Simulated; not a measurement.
Cu$_{20}$S: geometry relaxation (part 1 of 3)

- system: Cu$_{20}$S (slab, 21 atoms in the cell)
- method: DFT PBE, scalar-relativistic, plane waves, PAW, no spin polarisation

The structure derives from an entry of the Crystallography Open Database. The input holds or restrains some coordinates. Forces given for the steps count only the free coordinates. Figures and captions count atoms from 1; the log counts them from 0 in places.

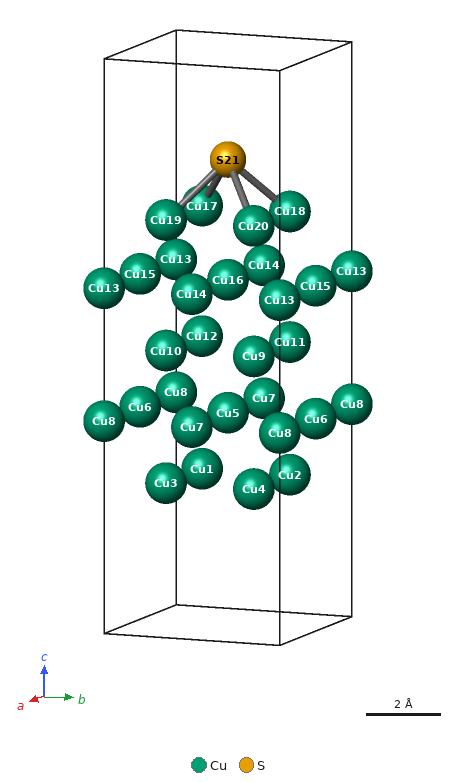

Fig. 1: The input geometry (ball-and-stick view of the cell of the calculation, with the vacuum cut short, seen slightly off an axis; atoms are numbered from 1 in the order of the input). An atom can appear more than once, as a periodic image.

The input:
```yaml
crystal:
  lattice:
    - [5.1332392119, 0.0, 0.0]
    - [0.0, 5.1332392119, 0.0]
    - [0.0, 0.0, 26.2594965123]
  atoms:
    - { symbol: Cu, position: [0.25, 0.25, 0.323692421] }
    - { symbol: Cu, position: [0.25, 0.75, 0.323692421] }
    - { symbol: Cu, position: [0.75, 0.25, 0.323692421] }
    - { symbol: Cu, position: [0.75, 0.75, 0.323692421] }
    - { symbol: Cu, position: [0.5, 0.5, 0.3928054799] }
    - { symbol: Cu, position: [0.5, 0.0, 0.3928054799] }
    - { symbol: Cu, position: [0.0, 0.5, 0.3928054799] }
    - { symbol: Cu, position: [0.0, 0.0, 0.3928054799] }
    - { symbol: Cu, position: [0.75, 0.75, 0.4620742785] }
    - { symbol: Cu, position: [0.75, 0.25, 0.4620742785] }
    - { symbol: Cu, position: [0.25, 0.75, 0.4620742785] }
    - { symbol: Cu, position: [0.25, 0.25, 0.4620742785] }
    - { symbol: Cu, position: [0.0, 0.0, 0.5315054628] }
    - { symbol: Cu, position: [0.0, 0.5, 0.5315054628] }
    - { symbol: Cu, position: [0.5, 0.0, 0.5315054628] }
    - { symbol: Cu, position: [0.5, 0.5, 0.5315054628] }
    - { symbol: Cu, position: [0.25, 0.25, 0.5983278225] }
    - { symbol: Cu, position: [0.25, 0.75, 0.5983278225] }
    - { symbol: Cu, position: [0.75, 0.25, 0.5983278225] }
    - { symbol: Cu, position: [0.75, 0.75, 0.5983278225] }
    - { symbol: S, position: [0.5, 0.5, 0.6569732729] }
basis:
  ecutwfc: 420
kpoints:
  mp_grid: { grid: [6, 6, 1] }
hamiltonian:
  xc: pbe
scf:
  occupations: { method: gaussian, width: 0.1 }
output:
  forces: true
  eigenvalues: true
  write_density: true
  write_potential: true
  elf: true
  volumetric_format: npy
relax:
  adjacent_minimum: "off"
  f_tol: 0.03
  max_steps: 70
  constraints: [{ sites: [0, 1, 2, 3, 4, 5, 6, 7] }]
efield:
  axis: 3
  dipole_correction: true
```

Machine: 4 threads of Arm Neoverse V1, 24 GiB of memory available, shared host.

Launch command:
```bash
dft run input.yaml --threads 4 --pin off --max-ram 10240MiB --backend cpu --events-out ev --progress --plain --runs-dir out
```

Output:
```
Engine: dft, aarch64-unknown-linux-gnu
Pseudopotentials: kind: paw
Pseudopotential: Cu, paw, valence charge 19, recommended cutoff 420 eV (normal), Cu.paw
Pseudopotential: S, paw, valence charge 6, recommended cutoff 420 eV (normal), S.paw
Functional definition: PBE
  parameter kappa = 0.804
  parameter beta = 0.06672455060314922
  exchange = pbe_x(kappa = kappa, mu = beta*pi^2/3)
  correlation = pbe_c(beta = beta)
Crystal: 21 atoms, lattice volume = 691.942 Å³
Basis set: ecut = 420 eV, 13519 PW (Γ), exchange–correlation on 72×72×360 points (8 copies of the dense FFT grid, shifted against one another)
Bands: 232, of which v1, the nominal top of the filled ones, is band 193 counted from 1 (192 counted from 0)
Symmetry: 8 space group operations
Space group: P4mm (ITA 99), of the structure as read, at distance tolerance 8.8e-5 Å
k-points: 10 of 36
Non-local potential: Cu, projectors of the file, l = 0: 3, l = 1: 2, l = 2: 3, l = 3: 1
Non-local potential: S, projectors of the file, l = 0: 2, l = 1: 2, l = 2: 2
PAW form: soft (Blöchl's): semilocal exchange-correlation on the pseudo side does not see the compensation charge
PAW one-centre angular grid: Cu, 590 points (default); XC on 64 Gauss nodes
PAW one-centre angular grid: S, 110 points (default); XC on 64 Gauss nodes
Initial density: superposition of atomic densities (neutral atoms: chi_scale 0, normalization atom), corrected by the library's trained network
Initial wavefunctions: pseudopotential atomic-orbital guess
Functional: x = pbe(κ = 0.804, μ = 0.2195149727645171), c = pbe(β = 0.06672455060314922)
SCF iter   1: F=—  HF=-133402.371380 eV  |F-HF|=—  |Δ(HF+E_count)|=         —  Δρ=3.43e-3  dr2=7.35e-1  ethr=1.77e-3  p=-0.152 e·Å  D=-3.96e-2 V/Å  ΔV_dip=1.04 eV  dr2_dipole=3.38e-1  V_vac-E_F(+/−)=5.41/4.37 eV  ⟨swp⟩=6.8  Hψ=9496  notcnv=0  defer=203
efield: sawtooth ramp at fractional position 0.9403 (placed from the atoms, in the widest stretch of the axis that holds none; the zero of the levels goes with the place), width 0.1000; the density the first Hamiltonian is built on has a dipole p = -0.152 e·Å; the dipole correction subtracts the counter field D = -3.96e-2 V/Å, which shifts the + side's vacuum level by +1.04 eV against the − side's; the planar-averaged density in the ramp window peaks in size at 3.8e-5 e/Å³
preconditioner: auto → LDOS  [metal: Δε(μ)=0.084 eV  Ē_g=8.316 eV  σ=0.100 eV  W_gap=0.43  n_scr=160 (ndim 8)  ℏωp=21.2 eV  f_vac=0.594  D(μ)=5.74/eV (n_scr^D=14)  β→1.0]
SCF iter   2: F=—  HF=-133402.385616 eV  |F-HF|=—  |Δ(HF+E_count)|=   1.42e-2  Δρ=3.97e-3  dr2=1.05e-1  ethr=1.90e-4  p=-0.134 e·Å  D=-3.50e-2 V/Å  ΔV_dip=0.92 eV  dr2_dipole=4.23e-3  V_vac-E_F(+/−)=5.39/4.47 eV  ⟨swp⟩=2.2  Hψ=3489  notcnv=0  defer=292
SCF iter   3: F=—  HF=-133402.375118 eV  |F-HF|=—  |Δ(HF+E_count)|=   1.05e-2  Δρ=1.57e-3  dr2=1.00e-2  ethr=2.71e-5  p=-0.129 e·Å  D=-3.37e-2 V/Å  ΔV_dip=0.89 eV  dr2_dipole=4.18e-7  V_vac-E_F(+/−)=5.36/4.48 eV  ⟨swp⟩=2.0  Hψ=3178  notcnv=0  defer=292
SCF iter   4: F=—  HF=-133402.374060 eV  |F-HF|=—  |Δ(HF+E_count)|=   1.06e-3  Δρ=8.58e-4  dr2=3.38e-3  ethr=2.60e-6  p=-0.130 e·Å  D=-3.39e-2 V/Å  ΔV_dip=0.89 eV  dr2_dipole=1.58e-4  V_vac-E_F(+/−)=5.35/4.46 eV  ⟨swp⟩=2.9  Hψ=4122  notcnv=0  defer=284
SCF iter   5: F=—  HF=-133402.373584 eV  |F-HF|=—  |Δ(HF+E_count)|=   4.76e-4  Δρ=2.77e-4  dr2=4.25e-4  ethr=8.77e-7  p=-0.129 e·Å  D=-3.38e-2 V/Å  ΔV_dip=0.89 eV  dr2_dipole=5.18e-5  V_vac-E_F(+/−)=5.35/4.47 eV  ⟨swp⟩=2.3  Hψ=3163  notcnv=0  defer=272
SCF iter   6: F=—  HF=-133402.373616 eV  |F-HF|=—  |Δ(HF+E_count)|=   3.21e-5  Δρ=1.32e-4  dr2=8.86e-5  ethr=1.10e-7  p=-0.129 e·Å  D=-3.36e-2 V/Å  ΔV_dip=0.88 eV  dr2_dipole=3.01e-6  V_vac-E_F(+/−)=5.35/4.47 eV  ⟨swp⟩=2.3  Hψ=3549  notcnv=0  defer=272
SCF iter   7: F=-133402.373629 eV  HF=-133402.373631 eV  |F-HF|=2.80e-6  |Δ(HF+E_count)|=   1.57e-5  Δρ=3.50e-5  dr2=1.11e-5  ethr=5.83e-9  p=-0.128 e·Å  D=-3.35e-2 V/Å  ΔV_dip=0.88 eV  dr2_dipole=5.47e-7  V_vac-E_F(+/−)=5.35/4.47 eV  ⟨swp⟩=27.2  Hψ=29711  notcnv=0
SCF 1 converged in 7 iterations: F = -133402.373629 eV  dr2 = 1.11e-5
  greatest PAW one-centre occupation: 1.000 electrons in one spin orbital (limit 2), on the Cu atom at site 0 (counted from 0), in its partial waves of l = 0
relax step   1: F+E_penalty+E_count = -133402.37362854 eV  Δ(F+E_penalty+E_count) = +0.000e0 eV  max|allowed force component| = 1.320e0 eV/Å  Δτ_max = 0.0000 Å  (7 SCF iters, dr2 threshold 2.25e-5 eV, accepted)
Initial density: handed on by an earlier stage of this run
Initial wavefunctions: those handed on with the density
iter 1 solved again at ethr=8.21e-6 eV; its pass at ethr=3.10e-3 eV (dr2=3.17e-2 eV) is discarded
SCF iter   1: F=—  HF=-133402.476756 eV  |F-HF|=—  |Δ(HF+E_count)|=         —  Δρ=1.42e-3  dr2=3.01e-2  ethr=8.21e-6  p=-0.128 e·Å  D=-3.35e-2 V/Å  ΔV_dip=0.88 eV  dr2_dipole=1.21e-2  V_vac-E_F(+/−)=5.34/4.46 eV  ⟨swp⟩=2.5  Hψ=6847  notcnv=0  defer=312
efield: sawtooth ramp at fractional position 0.9403 (handed on by an earlier solve), width 0.1000; the density the first Hamiltonian is built on has a dipole p = -0.128 e·Å; the dipole correction subtracts the counter field D = -3.35e-2 V/Å, which shifts the + side's vacuum level by +0.88 eV against the − side's; the planar-averaged density in the ramp window peaks in size at 3.3e-5 e/Å³
preconditioner: auto → LDOS  [metal: Δε(μ)=0.055 eV  Ē_g=8.341 eV  σ=0.100 eV  W_gap=0.30  n_scr=160 (ndim 8)  ℏωp=21.2 eV  f_vac=0.595  D(μ)=6.23/eV (n_scr^D=22)  β→1.0]
SCF iter   2: F=—  HF=-133402.474785 eV  |F-HF|=—  |Δ(HF+E_count)|=   1.97e-3  Δρ=9.67e-4  dr2=5.49e-3  ethr=7.80e-6  p=-0.113 e·Å  D=-2.96e-2 V/Å  ΔV_dip=0.78 eV  dr2_dipole=4.30e-8  V_vac-E_F(+/−)=5.25/4.47 eV  ⟨swp⟩=2.0  Hψ=3141  notcnv=0  defer=312
SCF iter   3: F=—  HF=-133402.474955 eV  |F-HF|=—  |Δ(HF+E_count)|=   1.70e-4  Δρ=1.22e-3  dr2=7.67e-3  ethr=1.42e-6  p=-0.117 e·Å  D=-3.05e-2 V/Å  ΔV_dip=0.80 eV  dr2_dipole=5.52e-4  V_vac-E_F(+/−)=5.27/4.47 eV  ⟨swp⟩=3.0  Hψ=4072  notcnv=0  defer=312
SCF iter   4: F=—  HF=-133402.473769 eV  |F-HF|=—  |Δ(HF+E_count)|=   1.19e-3  Δρ=2.49e-4  dr2=5.88e-4  ethr=1.42e-6  p=-0.116 e·Å  D=-3.04e-2 V/Å  ΔV_dip=0.80 eV  dr2_dipole=5.33e-5  V_vac-E_F(+/−)=5.27/4.47 eV  ⟨swp⟩=2.0  Hψ=3078  notcnv=0  defer=312
SCF iter   5: F=—  HF=-133402.473657 eV  |F-HF|=—  |Δ(HF+E_count)|=   1.13e-4  Δρ=8.22e-5  dr2=5.32e-5  ethr=1.52e-7  p=-0.115 e·Å  D=-3.01e-2 V/Å  ΔV_dip=0.79 eV  dr2_dipole=1.16e-5  V_vac-E_F(+/−)=5.27/4.48 eV  ⟨swp⟩=2.8  Hψ=3670  notcnv=0  defer=312
SCF iter   6: F=-133402.473656 eV  HF=-133402.473658 eV  |F-HF|=1.36e-6  |Δ(HF+E_count)|=   1.10e-6  Δρ=3.46e-5  dr2=6.07e-6  ethr=1.38e-8  p=-0.115 e·Å  D=-3.01e-2 V/Å  ΔV_dip=0.79 eV  dr2_dipole=1.77e-7  V_vac-E_F(+/−)=5.26/4.48 eV  ⟨swp⟩=21.8  Hψ=26981  notcnv=0
SCF 2 converged in 6 iterations: F = -133402.473656 eV  dr2 = 6.07e-6
  greatest PAW one-centre occupation: 1.000 electrons in one spin orbital (limit 2), on the Cu atom at site 3 (counted from 0), in its partial waves of l = 0
relax step   2: F+E_penalty+E_count = -133402.47365626 eV  Δ(F+E_penalty+E_count) = -1.000e-1 eV  max|allowed force component| = 8.236e-1 eV/Å  Δτ_max = 0.0687 Å  (6 SCF iters, dr2 threshold 1.00e-4 eV, accepted)
SCF iter   1: F=—  HF=-133402.558220 eV  |F-HF|=—  |Δ(HF+E_count)|=         —  Δρ=2.91e-3  dr2=6.79e-2  ethr=2.24e-4  p=-0.115 e·Å  D=-3.01e-2 V/Å  ΔV_dip=0.79 eV  dr2_dipole=2.27e-2  V_vac-E_F(+/−)=5.25/4.46 eV  ⟨swp⟩=4.3  Hψ=5019  notcnv=0  defer=311
efield: sawtooth ramp at fractional position 0.9403 (handed on by an earlier solve), width 0.1000; the density the first Hamiltonian is built on has a dipole p = -0.115 e·Å; the dipole correction subtracts the counter field D = -3.01e-2 V/Å, which shifts the + side's vacuum level by +0.79 eV against the − side's; the planar-averaged density in the ramp window peaks in size at 3.1e-5 e/Å³
preconditioner: auto → LDOS  [metal: Δε(μ)=0.077 eV  Ē_g=8.347 eV  σ=0.100 eV  W_gap=0.41  n_scr=160 (ndim 8)  ℏωp=21.2 eV  f_vac=0.595  D(μ)=6.32/eV (n_scr^D=22)  β→1.0]
SCF iter   2: F=—  HF=-133402.549160 eV  |F-HF|=—  |Δ(HF+E_count)|=   9.06e-3  Δρ=1.72e-3  dr2=1.81e-2  ethr=1.76e-5  p=-0.092 e·Å  D=-2.40e-2 V/Å  ΔV_dip=0.63 eV  dr2_dipole=7.21e-4  V_vac-E_F(+/−)=5.11/4.48 eV  ⟨swp⟩=2.0  Hψ=4471  notcnv=0  defer=312
SCF iter   3: F=—  HF=-133402.549349 eV  |F-HF|=—  |Δ(HF+E_count)|=   1.89e-4  Δρ=2.05e-3  dr2=1.99e-2  ethr=4.70e-6  p=-0.100 e·Å  D=-2.60e-2 V/Å  ΔV_dip=0.68 eV  dr2_dipole=5.42e-4  V_vac-E_F(+/−)=5.16/4.48 eV  ⟨swp⟩=2.7  Hψ=4061  notcnv=0  defer=312
SCF iter   4: F=—  HF=-133402.546245 eV  |F-HF|=—  |Δ(HF+E_count)|=   3.10e-3  Δρ=6.01e-4  dr2=2.06e-3  ethr=4.70e-6  p=-0.098 e·Å  D=-2.57e-2 V/Å  ΔV_dip=0.68 eV  dr2_dipole=4.46e-5  V_vac-E_F(+/−)=5.16/4.48 eV  ⟨swp⟩=2.0  Hψ=3909  notcnv=0  defer=312
SCF iter   5: F=—  HF=-133402.545925 eV  |F-HF|=—  |Δ(HF+E_count)|=   3.21e-4  Δρ=1.33e-4  dr2=1.06e-4  ethr=5.35e-7  p=-0.097 e·Å  D=-2.54e-2 V/Å  ΔV_dip=0.67 eV  dr2_dipole=1.64e-5  V_vac-E_F(+/−)=5.15/4.48 eV  ⟨swp⟩=2.8  Hψ=4099  notcnv=0  defer=312
SCF iter   6: F=-133402.545887 eV  HF=-133402.545926 eV  |F-HF|=3.92e-5  |Δ(HF+E_count)|=   1.24e-6  Δρ=9.22e-5  dr2=3.77e-5  ethr=1.10e-8  p=-0.097 e·Å  D=-2.53e-2 V/Å  ΔV_dip=0.66 eV  dr2_dipole=8.67e-8  V_vac-E_F(+/−)=5.15/4.48 eV  ⟨swp⟩=20.1  Hψ=26395  notcnv=0
SCF 3 converged in 6 iterations: F = -133402.545887 eV  dr2 = 3.77e-5
relax step   3: F+E_penalty+E_count = -133402.54588675 eV  Δ(F+E_penalty+E_count) = -7.223e-2 eV  max|allowed force component| = 2.874e-2 eV/Å  Δτ_max = 0.0952 Å  (6 SCF iters, dr2 threshold 4.24e-5 eV, accepted)
iter 1 solved again at ethr=9.76e-9 eV; its pass at ethr=3.10e-3 eV (dr2=3.77e-5 eV) is discarded
SCF iter   1: F=—  HF=-133402.545853 eV  |F-HF|=—  |Δ(HF+E_count)|=         —  Δρ=9.22e-5  dr2=3.77e-5  ethr=9.76e-9  p=-0.097 e·Å  D=-2.53e-2 V/Å  ΔV_dip=0.66 eV  dr2_dipole=7.73e-8  V_vac-E_F(+/−)=5.15/4.48 eV  ⟨swp⟩=1.0  Hψ=5420  notcnv=0
efield: sawtooth ramp at fractional position 0.9403 (handed on by an earlier solve), width 0.1000; the density the first Hamiltonian is built on has a dipole p = -0.097 e·Å; the dipole correction subtracts the counter field D = -2.53e-2 V/Å, which shifts the + side's vacuum level by +0.66 eV against the − side's; the planar-averaged density in the ramp window peaks in size at 3.1e-5 e/Å³
preconditioner: auto → LDOS  [metal: Δε(μ)=0.065 eV  Ē_g=8.328 eV  σ=0.100 eV  W_gap=0.35  n_scr=160 (ndim 8)  ℏωp=21.2 eV  f_vac=0.595  D(μ)=6.53/eV (n_scr^D=22)  β→1.0]
SCF iter   2: F=—  HF=-133402.545996 eV  |F-HF|=—  |Δ(HF+E_count)|=   1.42e-4  Δρ=3.00e-4  dr2=3.89e-4  ethr=9.76e-9  p=-0.097 e·Å  D=-2.53e-2 V/Å  ΔV_dip=0.66 eV  dr2_dipole=7.79e-6  V_vac-E_F(+/−)=5.15/4.48 eV  ⟨swp⟩=3.0  Hψ=4191  notcnv=0
SCF iter   3: F=—  HF=-133402.545925 eV  |F-HF|=—  |Δ(HF+E_count)|=   7.12e-5  Δρ=1.68e-5  dr2=1.58e-6  ethr=9.76e-9  p=-0.097 e·Å  D=-2.53e-2 V/Å  ΔV_dip=0.66 eV  dr2_dipole=9.43e-9  V_vac-E_F(+/−)=5.15/4.48 eV  ⟨swp⟩=2.3  Hψ=3880  notcnv=0
SCF iter   4: F=—  HF=-133402.545925 eV  |F-HF|=—  |Δ(HF+E_count)|=   5.29e-8  Δρ=2.38e-5  dr2=2.57e-6  ethr=4.10e-10  p=-0.097 e·Å  D=-2.53e-2 V/Å  ΔV_dip=0.66 eV  dr2_dipole=7.58e-9  V_vac-E_F(+/−)=5.15/4.48 eV  ⟨swp⟩=3.0  Hψ=4822  notcnv=0
SCF iter   5: F=—  HF=-133402.545925 eV  |F-HF|=—  |Δ(HF+E_count)|=   6.92e-8  Δρ=5.35e-6  dr2=1.53e-7  ethr=4.10e-10  p=-0.097 e·Å  D=-2.53e-2 V/Å  ΔV_dip=0.66 eV  dr2_dipole=1.00e-8  V_vac-E_F(+/−)=5.15/4.48 eV  ⟨swp⟩=2.0  Hψ=3944  notcnv=0
iter 6 did not close the SCF: its close was put off until two iterations running show no level that it waits for move by more than its bar (scf_convergence_deferred on its scf_iter line)
SCF iter   6: F=-133402.545925 eV  HF=-133402.545925 eV  |F-HF|=3.57e-8  |Δ(HF+E_count)|=   2.40e-8  Δρ=1.84e-6  dr2=1.63e-8  ethr=2.59e-11  p=-0.097 e·Å  D=-2.53e-2 V/Å  ΔV_dip=0.66 eV  dr2_dipole=6.79e-10  V_vac-E_F(+/−)=5.15/4.48 eV  ⟨swp⟩=15.8  Hψ=18640  notcnv=0
iter 7 did not close the SCF: its close was put off until two iterations running show no level that it waits for move by more than its bar (scf_convergence_deferred on its scf_iter line)
SCF iter   7: F=-133402.545925 eV  HF=-133402.545925 eV  |F-HF|=1.86e-8  |Δ(HF+E_count)|=   2.76e-8  Δρ=1.03e-6  dr2=5.44e-9  ethr=4.23e-12  p=-0.097 e·Å  D=-2.53e-2 V/Å  ΔV_dip=0.66 eV  dr2_dipole=2.28e-10  V_vac-E_F(+/−)=5.15/4.48 eV  ⟨swp⟩=9.1  Hψ=16034  notcnv=0
SCF iter   8: F=-133402.545925 eV  HF=-133402.545925 eV  |F-HF|=6.72e-9  |Δ(HF+E_count)|=   1.37e-8  Δρ=2.25e-7  dr2=3.33e-10  ethr=1.41e-12  p=-0.097 e·Å  D=-2.53e-2 V/Å  ΔV_dip=0.66 eV  dr2_dipole=2.15e-11  V_vac-E_F(+/−)=5.15/4.48 eV  ⟨swp⟩=8.5  Hψ=14752  notcnv=0
SCF 4 converged in 8 iterations: F = -133402.545925 eV  dr2 = 3.33e-10
relax step   4: F+E_penalty+E_count = -133402.54592463 eV  Δ(F+E_penalty+E_count) = -3.788e-5 eV  max|allowed force component| = 2.870e-2 eV/Å  Δτ_max = 0.0000 Å  (8 SCF iters, accepted)
```

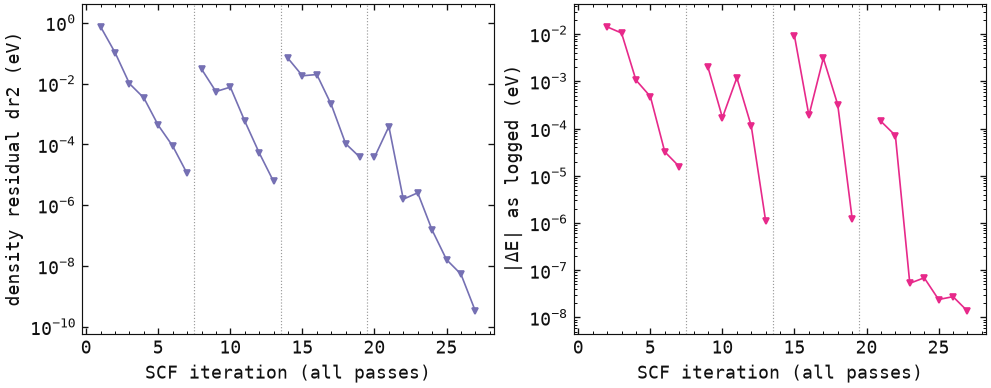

Fig. 2: Convergence of the self-consistent field: density residual dr2 and size of the energy change against the SCF iteration. The dotted lines part the SCF passes of the relaxation: geometry steps, rejected trials and re-solves on a re-selected basis. The passes take 7, 6, 6 and 8 iterations.

Timing: the PBE relaxation behind this (21 atoms in its input) took 5.3 min of wall time on 4 threads of Arm Neoverse V1. The machine was shared, so the time is rough. The program was a development build.
